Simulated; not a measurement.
# As_O in GaBO₃ by LDA and PBEsol

As on an O site (As_O) in GaBO₃ (R3̄c), in a supercell of 80 atoms, run with LDA and with PBEsol, both on PBEsol geometries. Chemical potentials are those of the pure elements in each functional. For O that is the O-rich limit. Other conditions shift all charge states alike, by an amount that depends on the compounds of As too. Each panel has its own valence edge at zero. The table lists the levels that lie inside the gap in both.

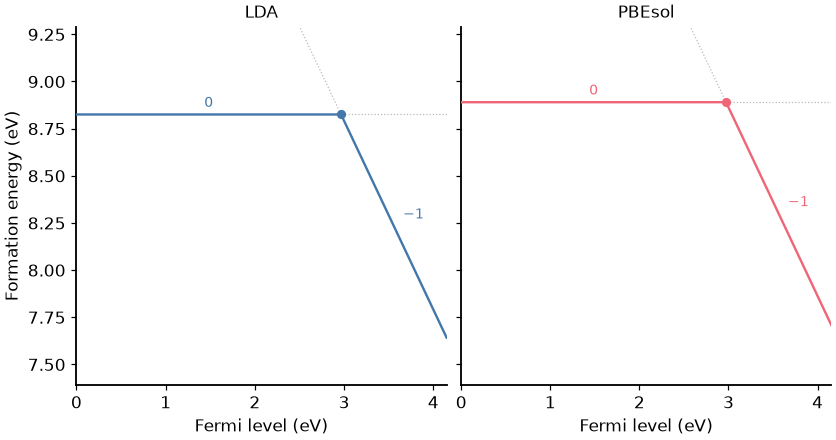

```
level above the valence edge (eV)   LDA  PBEsol
                          ε(0/−1)  2.97    2.97
                              gap  4.15    4.16
```

The gap goes from 4.15 to 4.16 eV. Through the gap the lowest state goes 0 → −1 in both. ε(0/−1) moves up by 0.01 eV, counted from each one's valence edge. Under these conditions the neutral defect costs 8.83 eV in LDA and 8.89 eV in PBEsol. Charge states from 0 to −1 were run. Dotted lines continue the other charge states. The host's structure is taken as given; whether GaBO₃ has it at room conditions isn't tested.

Values given without a source come from calculations.

Wall times in the study that this comes from, which may hold more runs than are used here, all on 4 threads of Arm Neoverse V2, shared host:

| run | level | formula | atoms | charge | k-mesh | cutoff | wall time |
| --- | --- | --- | --- | --- | --- | --- | --- |
| cell relaxation | PBEsol | GaBO3 | 10 | 0 | 7×7×7 | 420 eV | 9.5 s |
| DFPT phonons | PBEsol | GaBO3 | 10 | 0 | 6×6×6 | 420 eV | 3.1 min |
| relaxation of atoms | PBEsol | Ga16B16AsO47 | 80 | -1 | 1×1×1 | 420 eV | 2.4 min |
| relaxation of atoms | PBEsol, spin-polarised | Ga16B16AsO47 | 80 | 0 | 1×1×1 | 420 eV | 3.6 min |
| relaxation of atoms | PBEsol | GaBO3 | 80 | 0 | 1×1×1 | 420 eV | 17 s |
| SCF, from a saved state | PBEsol | Ga16B16AsO47 | 80 | -1 | 1×1×1 | 420 eV | 16 s |
| SCF and fields at the nuclei, from a saved state | PBEsol, spin-polarised | Ga16B16AsO47 | 80 | 0 | 1×1×1 | 420 eV | 37 s |
| SCF | PBEsol | GaBO3 | 80 | 0 | 1×1×1 | 420 eV | 12 s |
| place-levels (post-processing) | PBEsol | Ga16B16AsO47 | 80 | 0 | – | – | 6 s |
| SCF | LDA | Ga16B16AsO47 | 80 | -1 | 1×1×1 | 420 eV | 27 s |
| SCF and fields at the nuclei | LDA, spin-polarised | Ga16B16AsO47 | 80 | 0 | 1×1×1 | 420 eV | 66 s |
| SCF | LDA | GaBO3 | 80 | 0 | 1×1×1 | 420 eV | 12 s |
| place-levels (post-processing) | LDA | Ga16B16AsO47 | 80 | 0 | – | – | 5.5 s |

Each time is that of one step. Some steps read the files of earlier runs, which need not all be listed here.
